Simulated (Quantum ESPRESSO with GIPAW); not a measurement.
# ¹⁹F NMR spectrum of NaF, calculated

Villiaumite (NaF) in the cubic space group Fm3̄m. Shieldings were computed by the GIPAW method with PBE in Quantum ESPRESSO, with the atoms as given. Shifts (zero: CFCl₃) follow from the shieldings by a line fitted to 6 measured values of other solids, which scatter about it by 6.6 ppm. The spectrum is drawn from the tensors for spinning at 50 kHz in 18.8 T, with lines 2.0 ppm wide; couplings between nuclei are left out.

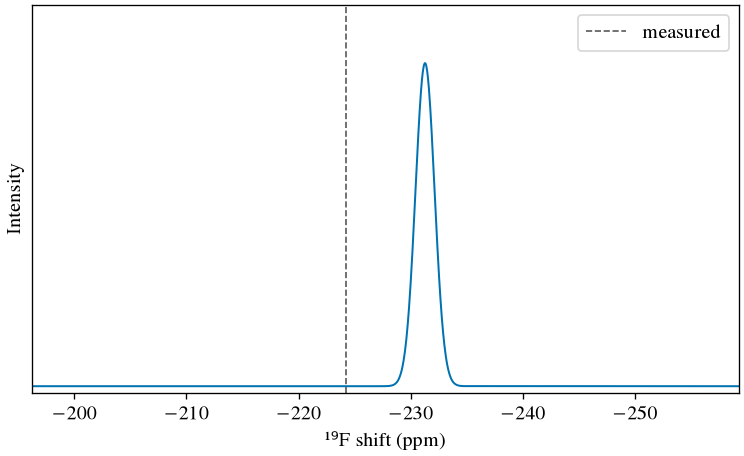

All F atoms are equivalent, each with six Na at 2.32 Å.

Measured shift (dashed): −224.2 ppm, in “NMR parameters in alkali, alkaline earth and rare earth fluorides from first principle calculations” (2011, arXiv:1105.1645). The calculation misses it by 7.1 ppm.

Measured cost of this study's runs, whether or not they are used above (PBE, NaF, 2 atoms, k-mesh 6×6×6, cutoff 75 Ry), all on 2 MPI ranks of Arm Neoverse V2, shared host:

| program | run | wall time |
| --- | --- | --- |
| Quantum ESPRESSO's pw.x | SCF | 6.4 s |
| Quantum ESPRESSO's gipaw.x | NMR shieldings | 59 s |

Each time is that of one step. Some steps read the files of earlier runs, which need not all be listed here.

[This study's Quantum ESPRESSO runs used a patched development version (8.0dev).]
